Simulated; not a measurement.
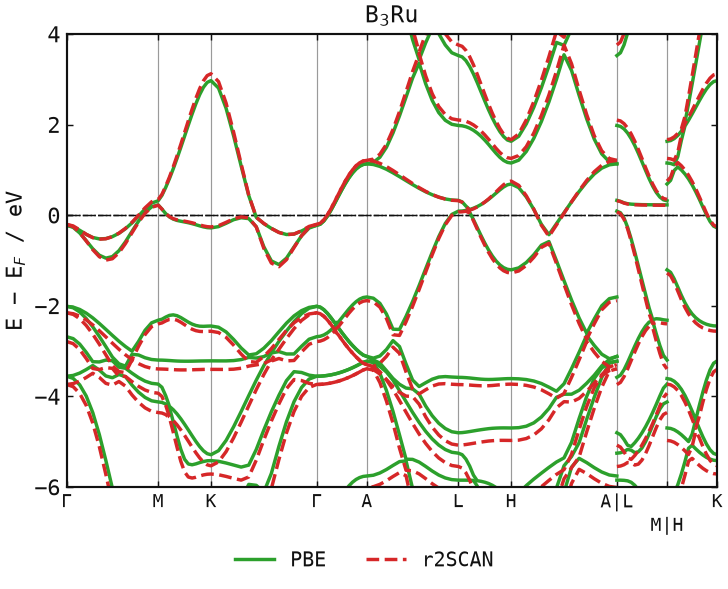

Band structures of B₃Ru, space group P-6m2 (No. 187), 4 atoms in the cell, by two methods on the same cell. Each is counted from its own Fermi level.

What changes from one method to the other?

Answer. Both give a metal. The 3 bands that come within 1 eV of the Fermi level differ by 0.07 eV on average and by 0.21 eV at most (between H and A).

Settings. PBE: DFT PBE, scalar-relativistic, plane waves, PAW, no spin polarisation, 18×18×10 k mesh, 420 eV cutoff, Gaussian smearing of 0.1 eV. r2SCAN: DFT r2SCAN, scalar-relativistic, plane waves, PAW, no spin polarisation, 18×18×10 k mesh, 500 eV cutoff.

The structure is an invented one, so it need not be a known or stable phase.

Wall-clock times with 4 atoms in the input: PBE single point, 79 s; r2SCAN single point, 2 min. They ran on one thread of Arm Neoverse V1. This isn't a like-for-like benchmark. The hosts were shared, so the times are rough. The program was a development build.
